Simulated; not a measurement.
**hypothetical GdSn2Au2: which magnetic order is lowest**

Wanted: the moments of hypothetical GdSn2Au2 and the energy of each order that was tried.

Method: PBE with U = 4.8 eV on Gd f; plane-wave spin-polarised DFT, collinear, default PAW files, relaxation of atoms and cell.

## Step 1: Starting point

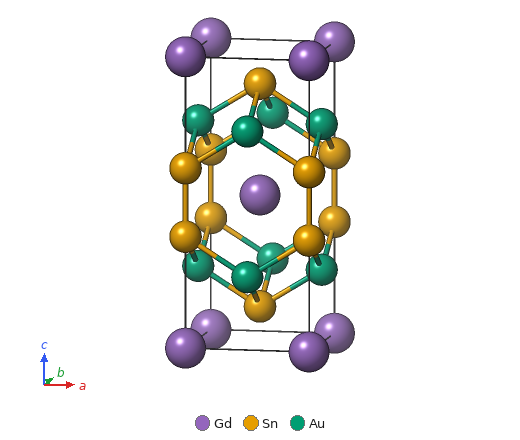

The cell as given, slightly off an axis (gadolinium purple, tin orange, gold teal). This picture shows the conventional cell, with its axes. Some periodic images of atoms are drawn too.

Structure file:

```cif
data_structure
_symmetry_space_group_name_H-M 'I4/mmm'
_symmetry_Int_Tables_number 139
_cell_length_a 4.5049
_cell_length_b 4.5049
_cell_length_c 10.5292
_cell_angle_alpha 90.000
_cell_angle_beta 90.000
_cell_angle_gamma 90.000
_cell_volume 213.68
loop_
_atom_site_label
_atom_site_type_symbol
_atom_site_symmetry_multiplicity
_atom_site_Wyckoff_symbol
_atom_site_fract_x
_atom_site_fract_y
_atom_site_fract_z
_atom_site_occupancy
Gd1 Gd 2 a 0.00000 0.00000 0.00000 1
Sn1 Sn 4 e 0.50000 0.50000 0.11752 1
Au1 Au 4 d 0.00000 0.50000 0.25000 1
```

## Step 2: Coarse relaxation

Lattice and positions are set free, within the symmetry that the program keeps.

Input file input.yaml:

```yaml
crystal:
  lattice:
    - [-2.252454, 2.252454, 5.264623]
    - [2.252454, -2.252454, 5.264623]
    - [2.252454, 2.252454, -5.264623]
  atoms:
    - { symbol: Gd, position: [0.0, 0.0, 0.0], spin: 7.0 }
    - { symbol: Sn, position: [0.61751769, 0.61751769, 0.0] }
    - { symbol: Sn, position: [0.38248231, 0.38248231, 0.0] }
    - { symbol: Au, position: [0.75, 0.25, 0.5] }
    - { symbol: Au, position: [0.25, 0.75, 0.5] }
magnetization:
  spin_polarized: true
kpoints:
  mp_grid: { grid: [8, 8, 8] }
hamiltonian:
  xc: pbe
  hubbard: { sites: [{ species: Gd, l: f, u_eff: 4.8 }] }
scf:
  occupations: { method: fermi_dirac, width: 0.1 }
  lower_state_search: "off"
relax:
  adjacent_minimum: "off"
  f_tol: 0.05
  max_steps: 40
  cell: { stress_tol: 0.5 }
```

Launch:

```console
> dft run input.yaml --threads 2 --pin off --max-ram 5120MiB --backend cpu --events-out ev --progress --plain --runs-dir out
```

Numbers of over 12 decimals in the logs are rounded to 6 here.

What it wrote:

```text
Gd: projections on atomic orbitals take those of the free atom [Kr 4d10] 4f7 5s2 5p6 5d1 6s2, of charge +0.00 (hamiltonian.pseudopotentials.projection_atoms); the dataset's partial waves leave at most 2.5e-4 of an orbital's norm unspanned inside its sphere
Sn: projections on atomic orbitals take those of the free atom [Kr] 4d10 5s2 5p2, of charge +0.00 (hamiltonian.pseudopotentials.projection_atoms); the dataset's partial waves leave at most 5.0e-6 of an orbital's norm unspanned inside its sphere
Au: projections on atomic orbitals take those of the free atom [Kr 4d10 4f14] 5s2 5p6 5d10 6s1, of charge +0.00 (hamiltonian.pseudopotentials.projection_atoms); the dataset's partial waves leave at most 9.9e-5 of an orbital's norm unspanned inside its sphere
Engine: dft, aarch64-unknown-linux-gnu
Pseudopotentials: kind: paw
Pseudopotential: Gd, paw, valence charge 18, recommended cutoff 420 eV (normal), Gd.paw
Pseudopotential: Sn, paw, valence charge 14, recommended cutoff 420 eV (normal), Sn.paw
Pseudopotential: Au, paw, valence charge 19, recommended cutoff 420 eV (normal), Au.paw
Functional definition: PBE
  parameter kappa = 0.804
  parameter beta = 0.066725
  exchange = pbe_x(kappa = kappa, mu = beta*pi^2/3)
  correlation = pbe_c(beta = beta)
Crystal: 5 atoms, lattice volume = 106.841 Å³
Basis set: ecut = 420 eV, 2105 PW (Γ), exchange–correlation on 90×90×90 points (8 copies of the dense FFT grid, shifted against one another)
Bands: 55, of which v1, the nominal top of the filled ones, is band 42 counted from 1 (41 counted from 0)
Symmetry: 16 space group operations
Space group: I4/mmm (ITA 139), of the structure as read, at distance tolerance 4.7e-5 Å
Magnetic group: BNS 139.531 (UNI 1191), of the structure as read, at distance tolerance 4.7e-5 Å
k-points: 59 of 512
Non-local potential: Gd, projectors of the file, l = 0: 3, l = 1: 2, l = 2: 2, l = 3: 3
Non-local potential: Sn, projectors of the file, l = 0: 2, l = 1: 2, l = 2: 2, l = 3: 2
Non-local potential: Au, projectors of the file, l = 0: 3, l = 1: 2, l = 2: 2, l = 3: 1
PAW form: soft (Blöchl's): semilocal exchange-correlation on the pseudo side does not see the compensation charge
PAW one-centre angular grid: Gd, 590 points (default); XC on 64 Gauss nodes
PAW one-centre angular grid: Sn, 590 points (default); XC on 64 Gauss nodes
PAW one-centre angular grid: Au, 590 points (default); XC on 64 Gauss nodes
Initial density: superposition of atomic densities (chi_scale 0.1, normalization cell, long waves kept (reshape's long-wave potential 0.01 eV rms))
Starting moments: Σ|m| = 7 μB on 1 of 5 sites
Initial wavefunctions: pseudopotential atomic-orbital guess
Functional: x = pbe(κ = 0.804, μ = 0.219515), c = pbe(β = 0.066725)
SCF iter   1: F=—  HF=-47725.576377 eV  |F-HF|=—  |Δ(HF+E_count)|=         —  Δρ=5.01e-1 (↑2.39e-1 ↓5.01e-1)  dr2=1.03e3  dr2_m=2.43e1  M=1.988 μB ∫|m|=2.199 μB  β_m=0.30  ethr=3.10e-3  ⟨swp⟩=6.5  Hψ=24550  notcnv=0  defer=2
preconditioner: auto → Kerker (q_TF=auto, 2.621 Å⁻¹)  [metal: Δε(μ)=0.003 eV  Ē_g=14.635 eV  σ=0.100 eV  W_gap=0.01  n_scr=32 (ndim 8)  ℏωp=29.2 eV  f_vac=0.000  D(μ)=8.77/eV (n_scr^D=102)]
spin=Collinear: Kerker preconditioning applied to the charge; magnetization (m = ρ↑ − ρ↓) channel mixes plain (no charge-response kernel on spin).
SCF iter   2: F=—  HF=-47770.005830 eV  |F-HF|=—  |Δ(HF+E_count)|=    4.44e1  Δρ=4.80e-1 (↑4.80e-1 ↓2.81e-1)  dr2=6.29e2  dr2_m=1.13e1  M=1.284 μB ∫|m|=1.329 μB  β_m=0.30  ethr=3.10e-3  ⟨swp⟩=11.1  Hψ=25647  notcnv=0  defer=304
SCF iter   3: F=—  HF=-47676.938604 eV  |F-HF|=—  |Δ(HF+E_count)|=    9.31e1  Δρ=2.51e-1 (↑1.73e-1 ↓2.51e-1)  dr2=6.49e0  dr2_m=4.37e1  M=7.166 μB ∫|m|=7.368 μB  β_m=1.00  ethr=3.10e-3  ⟨swp⟩=5.0  Hψ=18977  notcnv=0  defer=239
[...]
SCF 1 converged in 18 iterations: F = -47680.411856 eV  dr2 = 7.22e-8
[...]
relax step   1: F+E_penalty+E_count = -47680.41185594 eV  Δ(F+E_penalty+E_count) = +0.000e0 eV  max|allowed force component| = 1.876e0 eV/Å  Δτ_max = 0.0000 Å  P = +14.760 GPa  Ω = 106.841 Å³  (18 SCF iters, dr2 threshold 1.00e-7 eV, accepted)
[...]
relax step   2: F+E_penalty+E_count = -47681.13499269 eV  Δ(F+E_penalty+E_count) = -7.231e-1 eV  max|allowed force component| = 1.977e-1 eV/Å  Δτ_max = 0.0680 Å  P = +2.299 GPa  Ω = 119.227 Å³  energy of the carried Pulay correction = -5.851e-3 eV  (9 SCF iters, dr2 threshold 5.00e-7 eV, accepted)
[...]
relax step   4: F+E_penalty+E_count = -47681.16002660 eV  Δ(F+E_penalty+E_count) = -2.890e-3 eV  max|allowed force component| = 1.532e-2 eV/Å  Δτ_max = 0.0017 Å  P = -0.015 GPa  Ω = 122.274 Å³  energy of the carried Pulay correction = -7.194e-3 eV  (7 SCF iters, dr2 threshold 5.00e-7 eV, accepted)
[...]
relax step   5: F+E_penalty+E_count = -47681.16749160 eV  Δ(F+E_penalty+E_count) = -7.465e-3 eV  max|allowed force component| = 1.739e-2 eV/Å  Δτ_max = 0.0000 Å  P = +0.002 GPa  Ω = 122.274 Å³  stress off target by 4.24e-1 GPa  SCF on the basis re-selected at this cell (its energy is not comparable with the rows above)  (6 SCF iters)
basis re-selected at this cell: Δ(F+E_penalty+E_count) = -7.465e-3 eV, ΔP = +0.017 GPa vs the last step (what re-selecting the basis moved, of the pressure what is left beyond the Pulay correction that the steps carried, after the strain that the cell walked since its last selection, with what the two solves' SCF thresholds leave and, on support functions, any second-order correction that the steps lacked; it is no m [...]
SCF converged after 6 iterations
Magnetization: 7.1500 μB (45.5750 up, 38.4250 down)
Absolute magnetization: 7.3548 μB (∫|ρ↑−ρ↓|, with the PAW one-centre terms)
Spin contamination: 0.0552 ħ² per cell (⟨S²⟩ above its minimum at these occupations)
Per-site moments (μB) at R_I (Å): [(7.168228, 1.475821), (-0.017376, 1.128708), (-0.017376, 1.128708), (-0.014355, 1.128708), (-0.014355, 1.128708)]
Free energy (F): -47681.167492 eV
Harris-Foulkes:  -47681.167492 eV  (|F-HF|=7.35e-9)
Internal energy: -47681.116137 eV  (E = F + TS)
E sigma→0 (E₀):  -47681.141814 eV
Entropy (-TS):   -0.051354 eV (-10.271 meV/atom)
Fermi energy:    14.245154 eV
--- Per-component energies (eV) ---
  E_band       = -797.425491
  E_kinetic    = 1985.422571
  E_local      = -8507.726714  (includes V_loc(G=0)·N_el)
  E_nonlocal   = 367.940443
  E_hartree    = 3956.014575
  E_xc         = -1454.150980
  E_vxc        = -995.756341  (∫ρ·V_xc dr)
  E_hubbard    = 0.068833  (on-site DFT+U / exact-exchange correction)
  E_vhub       = -16.722145  (the Hubbard potential's part of the band-sum identity)
  E_paw        = -34138.268601  (= ΣΔE_a)
  E_vpaw       = -1542.615191  (= ΣTr[D̂ρ^β])
  E_aug_tail   = 0.002841  (compensation charges beyond the density's cutoff)
  E_ewald      = -9890.419105
  E_smearing   = -0.051354  (= −TS)
  E_closure    = 0.000000  (closes the sum)
  Σ components = -47681.167492   (vs F -47681.167492, Δ=0.00e0)
--- Forces (eV/Å), atoms counted from 1 ---
  atom   1  Gd     0.00000000     0.00000000    -0.00000000
  atom   2  Sn     0.00000000    -0.00000000     0.01739339
  atom   3  Sn     0.00000000    -0.00000000    -0.01739339
  atom   4  Au    -0.00000000    -0.00000000     0.00000000
  atom   5  Au     0.00000000     0.00000000     0.00000000
  max |Σ_I F_I| component: 8.67e-18 eV/Å
--- Stress (GPa, compression-positive) ---
       -0.209004       0.000000       0.000000
        0.000000      -0.209004       0.000000
        0.000000       0.000000       0.424082
  P = ⅓ Tr σ = 0.0020 GPa (0.020 kbar)
Occupation matrices written to <dir>
--- Relaxed structure (4 steps of the walk, 4 accepted, 1 SCFs on fresh bases) ---
  F+E_penalty+E_count = -47681.16749160 eV   max|allowed force component| = 1.739e-2 eV/Å   (the final SCF, on the basis selected at the relaxed cell)
  cell:  # Å, volume = 122.2738 Å³
    - [-2.335035, 2.335035, 5.606432]
    - [2.335035, -2.335035, 5.606432]
    - [2.335035, 2.335035, -5.606432]
  atoms:
    - { symbol: Gd, position: [-1.6063404626289353e-19, -1.6063404626289339e-19, 0] }
    - { symbol: Sn, position: [0.622785, 0.622785, 0] }
    - { symbol: Sn, position: [0.377215, 0.377215, 0] }
    - { symbol: Au, position: [0.75, 0.250000, 0.5] }
    - { symbol: Au, position: [0.250000, 0.75, 0.5] }
```

Wall time 1.9 min (2 threads of Arm Neoverse V2, shared host); peak memory 1.1 GiB.

The steps of the relaxation:

```tsv
step	energy less that of the first step (eV)	largest force component (eV/Å)	pressure (GPa)	volume (Å³)
1	0.0000	1.8762	14.76	106.84
2	-0.7231	0.1977	2.30	119.23
3	-0.7453	0.0789	0.24	121.94
4	-0.7482	0.0153	-0.02	122.27
5*	-0.7556	0.0174	0.00	122.27
```

Relaxation steps marked * repeat the geometry before them on a plane-wave basis chosen anew for their cell, so energy and pressure can jump there.

The run keeps the 16 symmetry operations that it works with, so distortions that break them were not tested.

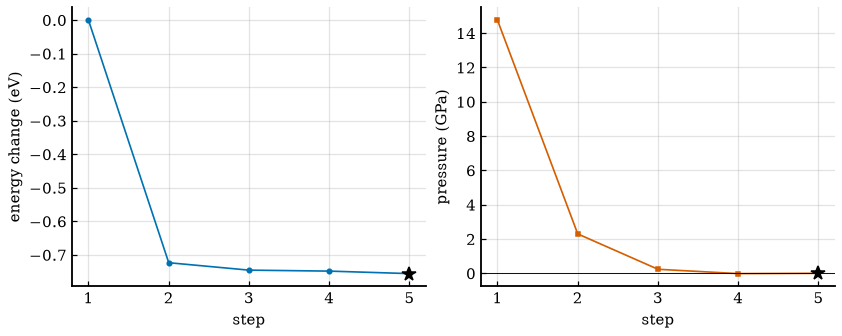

Energy and pressure along the relaxation. Stars mark steps on a basis chosen anew.

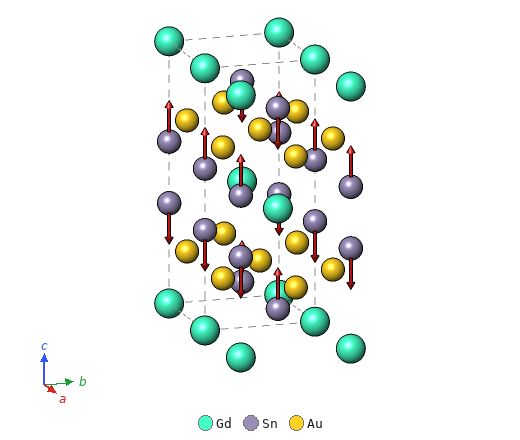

Displacements in the relaxation, exaggerated, measured against the changing cell; the longest in the cell stands for 0.06 Å. 2×1×1 conventional cells are drawn. Some periodic images of atoms are drawn too.

```tsv
conventional cell, symmetrised	before	after	change
a (Å)	4.505	4.670	+3.7 %
b (Å)	4.505	4.670	+3.7 %
c (Å)	10.529	11.213	+6.5 %
volume (Å³/atom)	21.37	24.45	+14.4 %
```

The atoms that moved most (Å, as changes of fractional coordinates times the final cell):

```tsv
atom	dx	dy	dz	length
Sn3	0.000	0.000	-0.059	0.059
Sn2	0.000	0.000	0.059	0.059
```

The relaxation ends with a largest force component of 0.017 eV/Å and a pressure of 0.00 GPa.

## Step 3: Relaxation

This relaxation starts from the cell in which the run before ended, with a plane-wave basis chosen for that cell.

input.yaml, the sections that differ from step 2:

```yaml
crystal:
  lattice:
    - [-2.33503545, 2.33503545, 5.60643167]
    - [2.33503545, -2.33503545, 5.60643167]
    - [2.33503545, 2.33503545, -5.60643167]
  atoms:
    - { symbol: Gd, position: [0.0, 0.0, 0.0], spin: 7.0 }
    - { symbol: Sn, position: [0.62278502, 0.62278502, 0.0] }
    - { symbol: Sn, position: [0.37721498, 0.37721498, 0.0] }
    - { symbol: Au, position: [0.75, 0.25, 0.5] }
    - { symbol: Au, position: [0.25, 0.75, 0.5] }
kpoints:
  mp_grid: { grid: [12, 12, 12] }
relax:
  adjacent_minimum: "off"
  f_tol: 0.01
  max_steps: 60
  cell: {}
# magnetization, hamiltonian, scf: as in step 2
```

What it wrote:

```text
[...]
Crystal: 5 atoms, lattice volume = 122.274 Å³
Basis set: ecut = 420 eV, 2371 PW (Γ), exchange–correlation on 90×90×90 points (8 copies of the dense FFT grid, shifted against one another)
Bands: 55, of which v1, the nominal top of the filled ones, is band 42 counted from 1 (41 counted from 0)
Symmetry: 16 space group operations
[...]
k-points: 163 of 1728
[...]
Starting moments: Σ|m| = 7 μB on 1 of 5 sites
[...]
SCF iter   1: F=—  HF=-47730.952153 eV  |F-HF|=—  |Δ(HF+E_count)|=         —  Δρ=4.74e-1 (↑2.35e-1 ↓4.74e-1)  dr2=1.18e3  dr2_m=2.35e1  M=2.726 μB ∫|m|=2.947 μB  β_m=0.30  ethr=3.10e-3  ⟨swp⟩=6.3  Hψ=66177  notcnv=0  defer=1
[...]
SCF iter  15: F=-47681.168090 eV  HF=-47681.168090 eV  |F-HF|=1.41e-8  |Δ(HF+E_count)|=   5.43e-8  Δρ=1.77e-6 (↑1.56e-6 ↓1.77e-6)  dr2=1.98e-8  dr2_m=2.09e-10  M=7.141 μB ∫|m|=7.358 μB  ethr=1.19e-10  ⟨swp⟩=4.8  Hψ=60634  notcnv=0
SCF 1 converged in 15 iterations: F = -47681.168090 eV  dr2 = 1.98e-8
[...]
relax step   1: F+E_penalty+E_count = -47681.16809019 eV  Δ(F+E_penalty+E_count) = +0.000e0 eV  max|allowed force component| = 8.773e-3 eV/Å  Δτ_max = 0.0000 Å  P = -0.012 GPa  Ω = 122.274 Å³  (15 SCF iters, dr2 threshold 1.00e-7 eV, accepted)
[...]
relax step   2: F+E_penalty+E_count = -47681.17268334 eV  Δ(F+E_penalty+E_count) = -4.593e-3 eV  max|allowed force component| = 8.149e-2 eV/Å  Δτ_max = 0.0061 Å  P = +0.060 GPa  Ω = 122.034 Å³  energy of the carried Pulay correction = +8.026e-5 eV  (6 SCF iters, dr2 threshold 5.00e-7 eV, accepted)
[...]
relax step   4: F+E_penalty+E_count = -47681.17765029 eV  Δ(F+E_penalty+E_count) = -4.967e-3 eV  max|allowed force component| = 2.722e-2 eV/Å  Δτ_max = 0.0199 Å  P = -0.115 GPa  Ω = 121.929 Å³  energy of the carried Pulay correction = +1.054e-4 eV  (12 SCF iters, accepted)
[...]
relax step   6: F+E_penalty+E_count = -47681.17793846 eV  Δ(F+E_penalty+E_count) = +7.553e-5 eV  max|allowed force component| = 1.979e-3 eV/Å  Δτ_max = 0.0000 Å  P = -0.006 GPa  Ω = 121.673 Å³  stress off target by 1.31e-2 GPa  SCF on the basis re-selected at this cell (its energy is not comparable with the rows above)  (7 SCF iters)
basis re-selected at this cell: Δ(F+E_penalty+E_count) = +7.553e-5 eV, ΔP = -0.001 GPa vs the last step (what re-selecting the basis moved, of the pressure what is left beyond the Pulay correction that the steps carried, after the strain that the cell walked since its last selection, with what the two solves' SCF thresholds leave and, on support functions, any second-order correction that the steps lacked; it is no m [...]
SCF converged after 7 iterations
Magnetization: 7.1384 μB (45.5692 up, 38.4308 down)
Absolute magnetization: 7.3645 μB (∫|ρ↑−ρ↓|, with the PAW one-centre terms)
[...]
Per-site moments (μB) at R_I (Å): [(7.164265, 1.457308), (-0.019167, 1.131402), (-0.019167, 1.131402), (-0.015815, 1.131402), (-0.015815, 1.131402)]
Free energy (F): -47681.177938 eV
[...]
Internal energy: -47681.131783 eV  (E = F + TS)
E sigma→0 (E₀):  -47681.154861 eV
Entropy (-TS):   -0.046156 eV (-9.231 meV/atom)
Fermi energy:    14.324702 eV
[...]
--- Forces (eV/Å), atoms counted from 1 ---
  atom   1  Gd    -0.00000000     0.00000000     0.00000000
  atom   2  Sn     0.00000000     0.00000000    -0.00197881
  atom   3  Sn     0.00000000     0.00000000     0.00197881
  atom   4  Au    -0.00000000     0.00000000     0.00000000
  atom   5  Au     0.00000000     0.00000000     0.00000000
  max |Σ_I F_I| component: 1.39e-17 eV/Å
--- Stress (GPa, compression-positive) ---
       -0.013120       0.000000       0.000000
        0.000000      -0.013120       0.000000
       -0.000000       0.000000       0.008784
  P = ⅓ Tr σ = -0.0058 GPa (-0.058 kbar)
Occupation matrices written to <dir>
--- Relaxed structure (5 steps of the walk, 4 accepted, 1 SCFs on fresh bases) ---
[...]
cell:  # Å, volume = 121.6726 Å³
    - [-2.299182, 2.299182, 5.754215]
    - [2.299182, -2.299182, 5.754215]
    - [2.299182, 2.299182, -5.754215]
  atoms:
    - { symbol: Gd, position: [0, 0, 0] }
    - { symbol: Sn, position: [0.620047, 0.620047, 0] }
    - { symbol: Sn, position: [0.379953, 0.379953, 0] }
    - { symbol: Au, position: [0.750000, 0.250000, 0.500000] }
    - { symbol: Au, position: [0.250000, 0.750000, 0.500000] }
```

Run time: 6 min. Hardware: 2 threads; peak memory 2.1 GiB; 12 min of CPU time.

Relaxation path:

```tsv
step	energy less that of the first step (eV)	largest force component (eV/Å)	pressure (GPa)	volume (Å³)
1	0.0000	0.0088	-0.01	122.27
2	-0.0046	0.0815	0.06	122.03
3	-0.0033	0.2497	0.04	121.11
4	-0.0096	0.0272	-0.12	121.93
5	-0.0099	0.0016	0.00	121.67
6*	-0.0098	0.0020	-0.01	121.67
```

Relaxation steps marked * repeat the geometry before them on a plane-wave basis chosen anew for their cell, so energy and pressure can jump there. Relaxation step 3 was tried and not accepted.

Forces are held to the 16 operations that the run works with; a distortion that breaks them can't arise in this run.

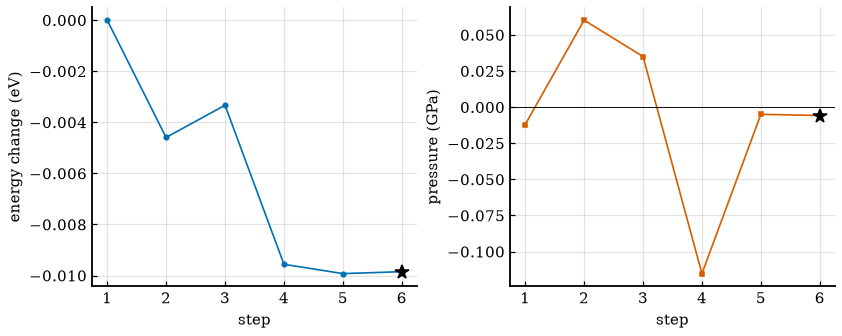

Energy and pressure along the relaxation. Stars mark steps on a basis chosen anew.

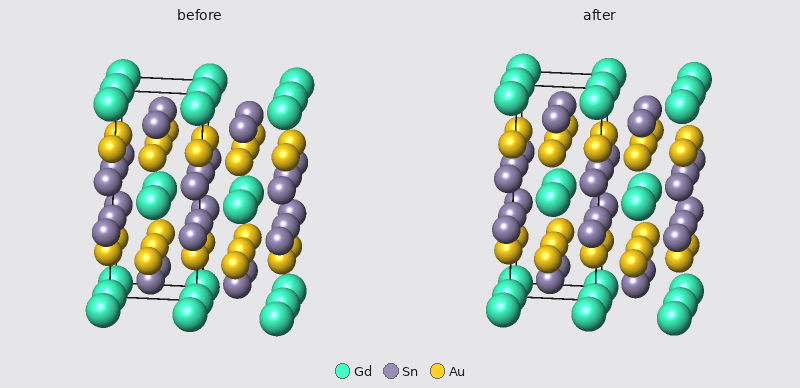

Before and after, at one scale.

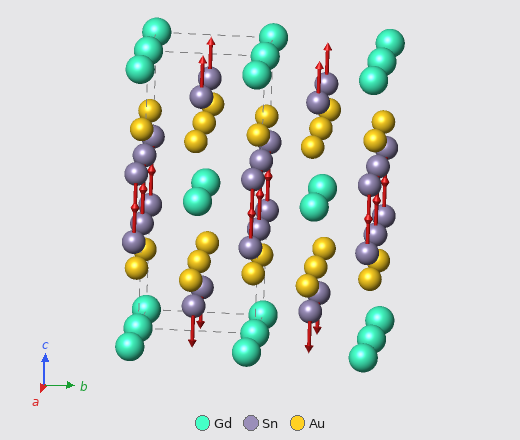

Displacements in the relaxation, exaggerated, measured against the changing cell; the longest in the cell stands for 0.03 Å. 2×2×1 conventional cells are drawn. Some periodic images of atoms are drawn too.

```tsv
conventional cell, symmetrised	before	after	change
a (Å)	4.670	4.598	-1.5 %
b (Å)	4.670	4.598	-1.5 %
c (Å)	11.213	11.508	+2.6 %
volume (Å³/atom)	24.45	24.33	-0.5 %
```

The atoms that moved most (Å, as changes of fractional coordinates times the final cell):

```tsv
atom	dx	dy	dz	length
Sn3	0.000	0.000	0.032	0.032
Sn2	0.000	0.000	-0.032	0.032
```

Final coordinates:

```xyz
5
Lattice="-2.2992 2.2992 5.7542 2.2992 -2.2992 5.7542 2.2992 2.2992 -5.7542" Properties=species:S:1:pos:R:3 pbc="T T T"
Gd    0.0000    0.0000    0.0000
Sn    0.0000    0.0000    7.1358
Sn    0.0000    0.0000    4.3727
Au    0.0000    2.2992    2.8771
Au    2.2992    0.0000    2.8771
```

The relaxation ends with a largest force component of 0.0020 eV/Å and a pressure of -0.01 GPa.

(Part 1 of 2 ends here.)

[Logs and program files are shortened in this print: banners, set-up blocks, solver, clock and traceback lines can be left out without a mark of their own.]

[Logs are printed without paths, hosts, clocks, repeated set-up lines and the standing remarks that a program may print on its own settings, such as how far it seeks lower states.]

[Hosts, paths, dates, database ids (printed as entryN), source tags and the programs' standing remarks are cut or masked in the printed files.]

[Where a cell is said to come from a database of computed structures, the database is the Materials Project.]
